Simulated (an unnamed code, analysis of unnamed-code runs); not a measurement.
# SiC (F-43m): N_C-V_Si, q = −1

One charge state (−1) of a complex in SiC (F-43m), run in a cell of 216 host atoms with 1 site emptied and 1 N put on a site of the host.

Method: plane-wave PAW DFT, r2SCAN; relaxation and single points of a defect supercell at fixed charge in a uniform background, in the unnamed code.

### 1. The structure

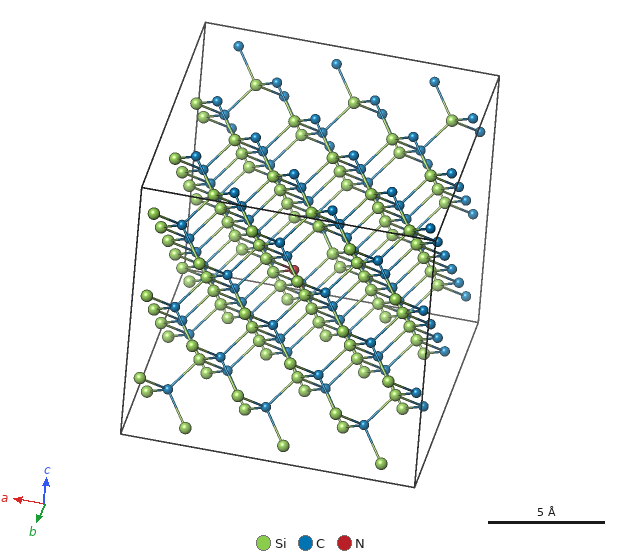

Start, viewed from a free direction; silicon green, carbon blue, nitrogen red.

The cell holds 215 atoms: 107 Si, 107 C and 1 N. Cell: a = 13.070 Å, b = 13.070 Å, c = 13.070 Å, α = 90.0°, β = 90.0°, γ = 90.0°. It derives from SiC (space group F-43m). Nearest the centre at fractional (0.542, 0.542, 0.625): N112 at 0.94 Å, Si208 at 2.37 Å, Si130 at 2.37 Å, Si177 at 2.37 Å, C109 at 2.37 Å, C117 at 2.37 Å, C118 at 2.37 Å, C142 at 3.22 Å. The cell carries charge −1.

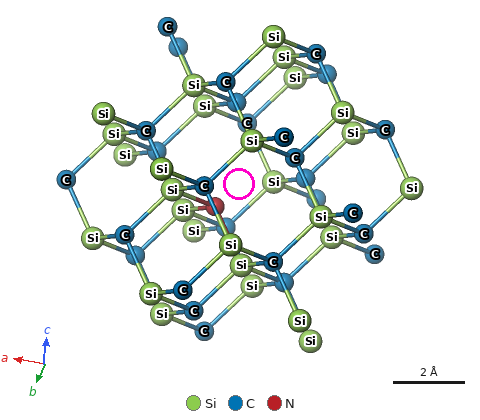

The atoms within 5 Å of the centre. A ring marks the centre wherever it is empty.

Screening for the image-charge correction: ε∞ = 7.06, ε0 = 10.44, computed on the host (DFPT, PBEsol, on the r2SCAN cell), and a cell off the functional's own equilibrium shifts the ionic part.

The cell's shortest repeat is 13.1 Å.

The run is spin-polarised, with the moment locked to 2 μB.

### 2. Relaxation, r2SCAN

Random displacements of about 0.05 Å break the site symmetry at the start, so that the relaxation can reach a distorted minimum if there is one. Forces are taken at the zone centre alone. The cell holds 1 electron more than the neutral one, with a uniform background that keeps it neutral on the whole. The moment is locked at 2 μB to get this spin state; other moments, where tried, are runs of their own.

qm1_M2.relax_smeared/input.yaml

```yaml
crystal:
  lattice:
    - [4.35656149, 0.0, 0.0]
    - [0.0, 0.0, -4.35656149]
    - [0.0, 4.35656149, 0.0]
  atoms:
    - { symbol: Si, position: [0.0, 0.0, 0.0] }
    - { symbol: Si, position: [0.0, 0.5, 0.5] }
    - { symbol: Si, position: [0.5, 0.0, 0.5] }
    - { symbol: Si, position: [0.5, 0.5, 0.0] }
    - { symbol: C, position: [0.25, 0.25, 0.75] }
    - { symbol: C, position: [0.25, 0.75, 0.25] }
    - { symbol: C, position: [0.75, 0.25, 0.25] }
    - { symbol: C, position: [0.75, 0.75, 0.75] }
  supercell: [3, 3, 3]
  defects: [{ vacancy: 115 }, { substitution: { at: 111, symbol: "N" } }]
total_charge: -1
basis:
  ecutwfc: 500
  xc_grid: 2
hamiltonian:
  xc: r2scan
kpoints:
  mp_grid: { grid: [1, 1, 1] }
magnetization:
  spin_polarized: true
  initial_magnetization: 2
  spin_locking: { lock_magnetization: hard }
scf:
  occupations: { method: fermi_dirac, width: 0.01 }
  max_iter: 60
output:
  forces: true
  charged_corrections:
    epsilon: 7.06
    static_epsilon: 10.44
    defect_position: [0.541667, 0.541667, 0.625]
relax:
  f_tol: 0.01
  max_steps: 80
  random_displacement: { amplitude: 0.05, seed: 8813 }
checkpoint:
  write: "../qm1_M2.relax_smeared.run"
  compress: false
  write_wavefunctions: true
  write_every: 100000
```

Command:

```console
dft run input.yaml --threads 12 --pin off --max-ram 56524MiB --backend cuda --events-out ev --progress --plain --runs-dir out
```

Numbers of over 12 decimals in the logs are rounded to 6 here.

The log of the run:

```text
[... repeated set-up lines and file paths are left out, and long positions are rounded to six places ...]
Warning: This run holds its total moment fixed (magnetization.spin_locking.lock_magnetization: hard) and mixes its density by anderson or broyden (scf.mixing.algorithm, typed or taken by auto). [...]
Engine: dft, aarch64-unknown-linux-gnu
Pseudopotentials: kind: paw
Pseudopotential: Si, paw, valence charge 4, recommended cutoff 500 eV (meta_gga), Si.paw
Pseudopotential: C, paw, valence charge 4, recommended cutoff 500 eV (meta_gga), C.paw
Pseudopotential: N, paw, valence charge 5, recommended cutoff 500 eV (meta_gga), N.paw
Functional definition: r2SCAN
  parameter k0 = 0.174
  parameter k1 = 0.065
  parameter a1 = 4.9479
  exchange = r2scan_x(k0 = k0, k1 = k1, a1 = a1)
  correlation = r2scan_c
[...]
Crystal: 215 atoms, lattice volume = 2232.520 Å³
Basis set: ecut = 500 eV, 56619 PW (Γ), exchange–correlation on 192×192×192 points (8 copies of the dense FFT grid, shifted against one another)
Bands: 647, of which v1, the nominal top of the filled ones, is band 431 counted from 1 (430 counted from 0)
Symmetry: 1 space group operations
k-points: 1
Non-local potential: Si, projectors of the file, l = 0: 2, l = 1: 2, l = 2: 2
Non-local potential: C, projectors of the file, l = 0: 2, l = 1: 2, l = 2: 1
Non-local potential: N, projectors of the file, l = 0: 2, l = 1: 2, l = 2: 1
PAW form: soft (Blöchl's): semilocal exchange-correlation on the pseudo side does not see the compensation charge
PAW frozen core: Si, regenerated for the run's functional (the file was generated under x = pbe(κ = 0.804, μ = 0.219515), c = pbe(β = 0.066725))
PAW frozen core: C, regenerated for the run's functional (the file was generated under x = pbe(κ = 0.804, μ = 0.219515), c = pbe(β = 0.066725))
PAW frozen core: N, regenerated for the run's functional (the file was generated under x = pbe(κ = 0.804, μ = 0.219515), c = pbe(β = 0.066725))
PAW one-centre angular grid: Si, 302 points (default); XC on 160 Gauss nodes
PAW one-centre angular grid: C, 302 points (default); XC on 239 of its mesh's 2573 points in the sphere
PAW one-centre angular grid: N, 302 points (default); XC on 160 Gauss nodes
Initial density: superposition of atomic densities (chi_scale 0.1, normalization cell, long waves kept (reshape's long-wave potential 0.27 eV rms))
Starting moments: Σ|m| = 2 μB on 215 of 215 sites
Initial wavefunctions: pseudopotential atomic-orbital guess
[...]
Functional: x = r2scan, c = r2scan; τ floored in thin density (d = 2e-4 eV/Å³)
SCF iter   1: F=—  HF=-95877.054711 eV  |F-HF|=—  |Δ(HF+E_count)|=         —  Δρ=7.34e-2 (↑7.29e-2 ↓7.34e-2)  dr2=5.97e2  dr2_τ=1.60e1  dr2_m=6.50e-1  M=2.000 μB ∫|m|=2.044 μB  β_m=1.20  ethr=3.10e-3  ⟨swp⟩=6.0  Hψ=5342  notcnv=0  defer=402
preconditioner: auto → Resta (q_TF=auto, 2.328 Å⁻¹)  ε∞=3.9  [insulator: Δε(μ)=0.136 eV  Ē_g=13.587 eV  σ=0.010 eV  W_gap=1.00  n_scr=460 (ndim 8)  ℏωp=23.1 eV  f_vac=0.000  D(μ)=0.22/eV (n_scr^D=0)  ε∞_Penn≈3.9]
spin=Collinear: Resta preconditioning applied to the charge; magnetization (m = ρ↑ − ρ↓) channel mixes plain (no charge-response kernel on spin).
SCF iter   2: F=—  HF=-95767.741526 eV  |F-HF|=—  |Δ(HF+E_count)|=    1.09e2  Δρ=4.28e-2 (↑4.24e-2 ↓4.28e-2)  dr2=1.94e2  dr2_τ=1.41e0  dr2_m=3.69e-1  M=2.000 μB ∫|m|=2.479 μB  β_m=1.20  ethr=3.10e-3  ⟨swp⟩=3.5  Hψ=2375  notcnv=0  defer=418  κ⁻¹=1.0e0(r=1)
[...]
SCF 1 converged in 14 iterations: F = -95734.721944 eV  dr2 = 7.82e-7
[...]
SCF 2 converged in 9 iterations: F = -95740.499430 eV  dr2 = 2.60e-5
[...]
SCF 3 converged in 9 iterations: F = -95742.301162 eV  dr2 = 1.13e-5
[...]
SCF 4 converged in 8 iterations: F = -95742.309509 eV  dr2 = 4.99e-7
[...]
SCF 5 converged in 9 iterations: F = -95742.310801 eV  dr2 = 3.03e-8
[...]
SCF 6 converged in 2 iterations: F = -95742.310801 eV  dr2 = 1.66e-8
[...]
SCF 7 converged in 2 iterations: F = -95742.310801 eV  dr2 = 9.40e-9
[...]
- { symbol: C, position: [0.916684, 0.083373, 0.416917] }
    - { symbol: C, position: [0.916134, 0.250371, 0.583543] }
    - { symbol: Si, position: [0.666567, -7.729224872956516e-5, 0.666913] }
    - { symbol: Si, position: [0.666341, 0.167005, 0.833565] }
    - { symbol: Si, position: [0.833115, -0.000222, 0.833509] }
    - { symbol: Si, position: [0.833173, 0.166572, 0.666983] }
    - { symbol: C, position: [0.749912, 0.083140, 0.916867] }
    - { symbol: C, position: [0.750304, 0.249489, 0.749855] }
    - { symbol: C, position: [0.916633, 0.082943, 0.750221] }
    - { symbol: C, position: [0.916419, 0.249821, 0.916974] }
    - { symbol: Si, position: [0.666340, 0.333230, -0.000214] }
    - { symbol: Si, position: [0.666567, 0.499885, 0.166872] }
    - { symbol: Si, position: [0.833112, 0.333286, 0.167016] }
    - { symbol: Si, position: [0.833175, 0.499810, 0.000220] }
    - { symbol: C, position: [0.749962, 0.416688, 0.250407] }
    - { symbol: C, position: [0.750060, 0.583304, 0.083696] }
    - { symbol: C, position: [0.916634, 0.416572, 0.083850] }
    - { symbol: C, position: [0.916903, 0.583352, 0.250075] }
    - { symbol: Si, position: [0.666462, 0.334285, 0.334712] }
    - { symbol: Si, position: [0.665592, 0.503601, 0.501399] }
    - { symbol: Si, position: [0.832273, 0.334282, 0.500511] }
    - { symbol: Si, position: [0.833551, 0.500181, 0.333426] }
    - { symbol: C, position: [0.748241, 0.418461, 0.583563] }
    - { symbol: C, position: [0.750915, 0.583437, 0.416066] }
    - { symbol: C, position: [0.916566, 0.416692, 0.417017] }
    - { symbol: C, position: [0.916663, 0.583269, 0.583529] }
    - { symbol: Si, position: [0.664660, 0.334523, 0.667068] }
    - { symbol: Si, position: [0.664660, 0.499738, 0.832260] }
    - { symbol: Si, position: [0.832650, 0.333325, 0.833468] }
    - { symbol: Si, position: [0.832735, 0.500009, 0.666787] }
    - { symbol: C, position: [0.750301, 0.416943, 0.917299] }
    - { symbol: C, position: [0.748249, 0.583242, 0.748339] }
    - { symbol: C, position: [0.916306, 0.416665, 0.750132] }
    - { symbol: C, position: [0.916137, 0.583251, 0.916426] }
    - { symbol: Si, position: [0.666384, 0.666197, 4.847139664548113e-5] }
    - { symbol: Si, position: [0.666714, 0.833233, 0.166786] }
    - { symbol: Si, position: [0.833420, 0.666532, 0.166787] }
    - { symbol: Si, position: [0.833186, 0.832999, -4.333697517548051e-5] }
    - { symbol: C, position: [0.750342, 0.750158, 0.249945] }
    - { symbol: C, position: [0.750056, 0.916502, 0.083420] }
    - { symbol: C, position: [0.916686, 0.749873, 0.083420] }
    - { symbol: C, position: [0.916830, 0.916646, 0.250146] }
    - { symbol: Si, position: [0.667079, 0.666896, 0.333351] }
    - { symbol: Si, position: [0.667080, 0.833442, 0.499902] }
    - { symbol: Si, position: [0.833628, 0.666894, 0.499904] }
    - { symbol: Si, position: [0.833524, 0.833337, 0.333456] }
    - { symbol: C, position: [0.750921, 0.750735, 0.583365] }
    - { symbol: C, position: [0.750341, 0.916847, 0.416636] }
    - { symbol: C, position: [0.917034, 0.750156, 0.416637] }
    - { symbol: C, position: [0.916904, 0.916719, 0.583442] }
    - { symbol: Si, position: [0.665602, 0.665410, 0.663200] }
    - { symbol: Si, position: [0.666471, 0.832091, 0.832519] }
    - { symbol: Si, position: [0.832281, 0.666286, 0.832519] }
    - { symbol: Si, position: [0.833557, 0.833372, 0.666616] }
    - { symbol: C, position: [0.749793, 0.749606, 0.916616] }
    - { symbol: C, position: [0.749963, 0.916385, 0.750108] }
    - { symbol: C, position: [0.916567, 0.749778, 0.750106] }
    - { symbol: C, position: [0.916586, 0.916405, 0.916846] }
```

It took 17 s on 1 × NVIDIA GB200 with 12 threads of Arm Neoverse V2, shared host; peak memory 3.8 GiB.

Step by step:

```csv
step,energy less that of the first step (eV),largest force component (eV/Å)
1,0.0000,2.8373
2,-5.7775,1.4722
3,-7.5792,0.1921
4,-7.5876,0.0538
5,-7.5889,0.0084
6,-7.5889,0.0084
```

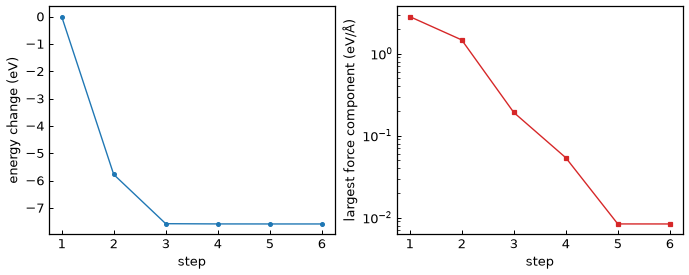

Energy and largest force along the relaxation.

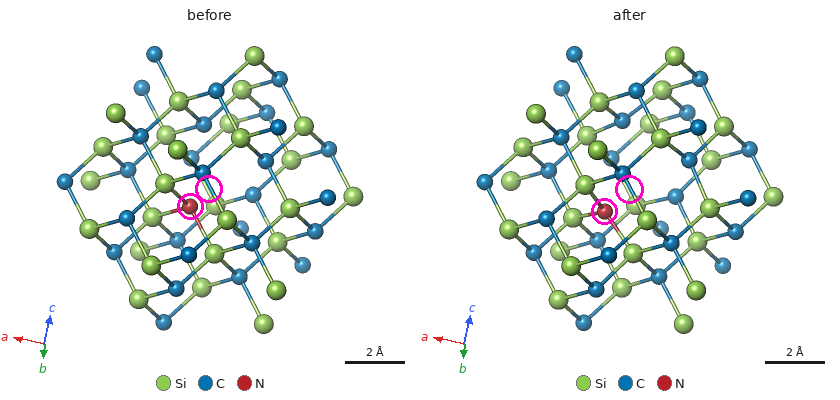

Before and after: the atoms that start within 5 Å of the centre. N112, which moves most, is ringed if it is among them. A ring with no atom in it marks the empty centre.

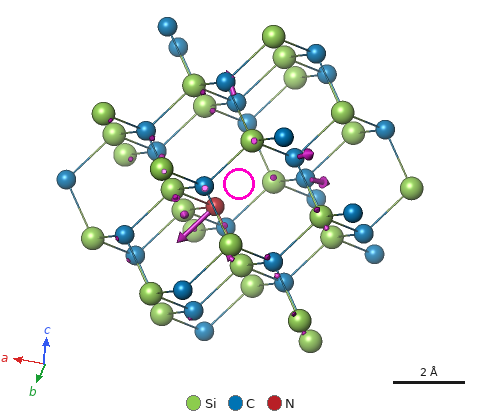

Displacements in the relaxation from the typed sites near the centre, exaggerated, the mean shift taken out; the longest in the cell stands for 0.26 Å. A ring marks the centre wherever it is empty.

The atoms that moved most (Å, from the sites as typed, ahead of the random displacement, the mean shift of all atoms taken out):

```csv
atom,dx,dy,dz,length
N112,0.149,-0.148,-0.149,0.257
C117,-0.096,0.096,-0.073,0.154
C118,0.073,0.096,0.096,0.154
C109,-0.095,-0.073,0.095,0.153
Si177,-0.014,0.014,-0.049,0.053
Si130,0.049,0.014,0.014,0.053
Si208,-0.014,-0.049,0.014,0.053
C111,0.001,0.023,-0.026,0.035
```

The largest force component ends at 0.0084 eV/Å, within the tolerance of 0.01 eV/Å. The energy fell by 7.59 eV, counted from the randomly displaced start.

Neighbours of the ideal centre at the end:

```csv
atom,distance (Å)
N112,1.197
Si130,2.339
Si177,2.341
Si208,2.343
C109,2.523
C117,2.525
C118,2.527
C110,3.185
C132,3.187
C111,3.187
C142,3.190
C180,3.190
C189,3.191
Si106,3.192
Si136,3.193
Si107,3.193
```

### 3. Single point on the relaxed structure

This run also reports how far each state near the gap is spread, and the spin density at the nuclei.

qm1_M2.point/input.yaml

```yaml
crystal:
  checkpoint: "../qm1_M2.relax_smeared.run"
  host: checkpoint
total_charge: -1
basis:
  ecutwfc: 500
  xc_grid: 2
hamiltonian:
  xc: r2scan
kpoints:
  mp_grid: { grid: [1, 1, 1] }
magnetization:
  spin_polarized: true
  initial_magnetization: 2
  spin_locking: { lock_magnetization: hard }
scf:
  occupations: { method: fermi_dirac, width: 0.01 }
  max_iter: 60
output:
  forces: true
  eigenvalues: true
  charged_corrections:
    epsilon: 7.06
    static_epsilon: 10.44
    defect_position: [0.541667, 0.541667, 0.625]
  eigenstates: { localisation: true }
  populations: true
  efg: {}
  band_densities: [{ bands: [v1, v1] }, { bands: [c1, c1] }]
  write_density: true
  write_potential: true
  volumetric_format: npy
  elf: true
checkpoint:
  read: "../qm1_M2.relax_smeared.run"
  write: "../qm1_M2.point.run"
  compress: false
  write_wavefunctions: false
  write_every: 100000
```

The log of the run:

```text
Warning: the atoms were moved onto the symmetric positions of the space group found under crystal.symmetry.tolerance 1.0e-5 (fractional; no operation is sought that the atoms, as they stand in a round [...]
[...]
Warning: checkpoint.read: the run can stay near the saved state's solution: 190 site(s) moved relative to the saved geometry (max |Δs| = 6.454e-6 fractional); the SCF starts from the saved state under [...]
[...]
SCF 1 converged in 3 iterations: F = -95742.310803 eV  dr2 = 3.57e-9
[...]
SCF converged after 3 iterations
[...]
spilling = 0.010395 (of n_electrons = 862.000000)
--- Band densities, each state counted as filled ---
[...]
```

Elapsed: 16 s, on 1 × NVIDIA GB200 with 12 threads; peak memory 2.4 GiB; 2 min of CPU time.

From eigenstates.tsv, first k-point; energies on the run's zero. The participation number counts the atoms that a state is spread over, of 215; bands count from 0.

```csv
spin,band,energy (eV),occupation,participation,largest share on,share
down,424,8.916,1.00,108.9,C116,0.03
down,425,8.916,1.00,108.9,C47,0.02
down,426,9.234,1.00,151.9,C47,0.01
down,427,9.234,1.00,151.8,C116,0.01
down,428,9.248,1.00,155.9,C109,0.01
down,429,9.999,1.00,11.3,C109,0.16
down,430,11.018,0.00,197.5,Si9,0.01
down,431,11.025,0.00,197.8,Si1,0.01
down,432,11.026,0.00,197.8,Si50,0.01
down,433,11.216,0.00,5.9,C109,0.38
down,434,11.218,0.00,5.9,C117,0.29
up,426,9.092,1.00,49.3,N112,0.10
up,427,9.207,1.00,141.4,C117,0.01
up,428,9.207,1.00,141.4,C109,0.02
up,429,9.327,1.00,70.8,N112,0.07
up,430,9.748,1.00,7.1,C117,0.26
up,431,9.749,1.00,7.1,C109,0.34
up,432,11.015,0.00,197.5,Si9,0.01
up,433,11.024,0.00,196.7,Si1,0.01
up,434,11.024,0.00,196.7,Si2,0.01
up,435,12.325,0.00,165.8,Si4,0.01
up,436,12.325,0.00,165.8,Si4,0.01
```

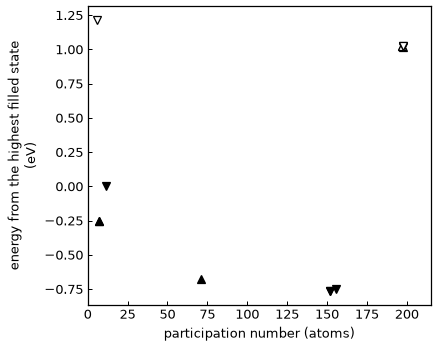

States next to the filling edge at the first k-point: energy against spread. Filled marks are occupied, open marks empty; triangles up and down are the spins.

Under r2SCAN at the zone centre alone, the highest filled state is spin down, spread over 11 of 215 atoms, and the lowest empty one, 1.02 eV above it, is spin up, spread over 198 of 215 atoms.

The largest moments in the atoms' spheres: C117 0.31, C118 0.31, C109 0.31, C140 0.02, C188 0.02, C86 0.02 μB.

Contact couplings A = (2/3) μ0 ge μB gN μN ρs / (2S h), for each element's most abundant magnetic isotope:

```csv
atom,isotope,distance from the centre (Å),contact spin density (e/Å³),A (MHz)
C117,13C,2.52,0.904,75.3
C118,13C,2.53,0.904,75.3
C109,13C,2.52,0.904,75.3
Si114,29Si,3.88,-0.209,13.7
Si115,29Si,3.89,-0.209,13.7
Si113,29Si,3.88,-0.208,13.7
Si136,29Si,3.19,-0.182,12.0
Si138,29Si,3.20,-0.182,12.0
Si184,29Si,3.20,-0.182,12.0
Si185,29Si,3.20,-0.182,12.0
```

From the caveats of place-levels on the r2SCAN run of this state at the zone centre alone, each cut to its opening words:

- charge −1 (2 μB): its only k-point is the zone centre, where a defect's energies can be off by tenths of an eV or more
- charge −1 (2 μB): flagged: stability check not made

### 4. What came out

| Item | Value |
| --- | --- |
| charge | −1 |
| total moment | 2.00 μB, locked in the input |
| energy gained in the first finished relaxation of this state as set up | 7.59 eV, from the randomly displaced start |
| largest displacement from the ideal sites | 0.26 Å |
| atoms nearest to the centre | N 1.20, Si 2.34, Si 2.34, Si 2.34, C 2.52, C 2.52, C 2.53 Å |
| highest filled state at the first k-point | spin down, spread over 11 of 215 atoms |
| lowest empty state at the first k-point | 1.02 eV above it, spin up, spread over 198 of 215 atoms |
| largest contact hyperfine coupling | 75 MHz (13C, C117) |

In words: At charge −1 the cell relaxes by 7.59 eV from its start (a figure that depends in part on that start) in its first finished relaxation; after the last one (r2SCAN) atoms stand up to 0.26 Å from the ideal sites; at the first k-point the highest filled state is spread over 11 of 215 atoms and the lowest empty one lies 1.02 eV above it. place-levels (r2SCAN) holds charge −1 at 2 μB. The energy fell by 7.589 eV from the randomly displaced start; against the sites as typed, N112 ends farthest off, by 0.26 Å, once the mean shift is taken out. Against a neutral run at the same places, place-levels reads the difference in charge as narrow (1.67 Å where it is widest against the cell, wide from 2.26 Å); the carrier so read can be that of either run. Limits: r2SCAN makes the gap too small and tends to spread out bound carriers.

[Logs are printed without paths, hosts, clocks, repeated set-up lines and the standing remarks that a program may print on its own settings, such as how far it seeks lower states.]

[Hosts, paths, dates, database ids (printed as entryN), source tags and the programs' standing remarks are cut or masked in the printed files.]

[A defect's name tells the site on which it was built; relaxed atoms can leave that site.]

[For some hosts the program warned that the k-mesh of the response run may be too coarse for force constants and the static dielectric constant; such warnings are not shown here.]
